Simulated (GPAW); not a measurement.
# The band structure of SnS

A single layer of SnS with a rectangular cell, 2.9 Å from its lowest to its highest nuclei, with a = 3.987 Å and b = 4.334 Å in the plane. These bands were computed with PBE in GPAW (a plane-wave cutoff of 450 eV). Dots are the computed points. Zero is the top of the valence band.

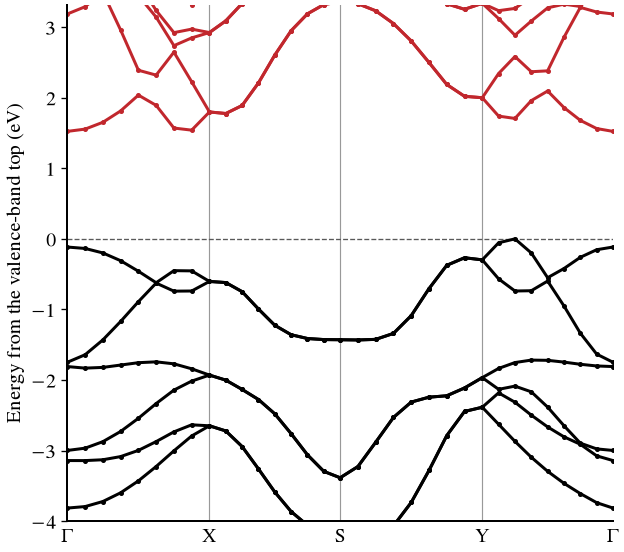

## Questions

1. Where on the path is the highest filled state?
2. Where is the bottom of the conduction band?
3. Is the gap on this path direct, and how large is it?

## Answers

1. Between Y and Γ (about 25 % of the way from Y).
2. At Γ.
3. Indirect, 1.52 eV; the smallest vertical gap is 1.64 eV.

Gaps from PBE tend to fall short of measured ones, often by a third or more. Spin–orbit coupling is left out.

Measured cost of this study's runs, whether or not they are used above (GPAW, PBE, SnS, 4 atoms, cutoff 450 eV), all on 4 MPI ranks of Arm Neoverse V1, shared host:

| run | k-mesh | wall time |
| --- | --- | --- |
| SCF | 8×8×1 | 28 s |
| bands | – | 25 s |

Each time is that of one step. Some steps read the files of earlier runs, which need not all be listed here.
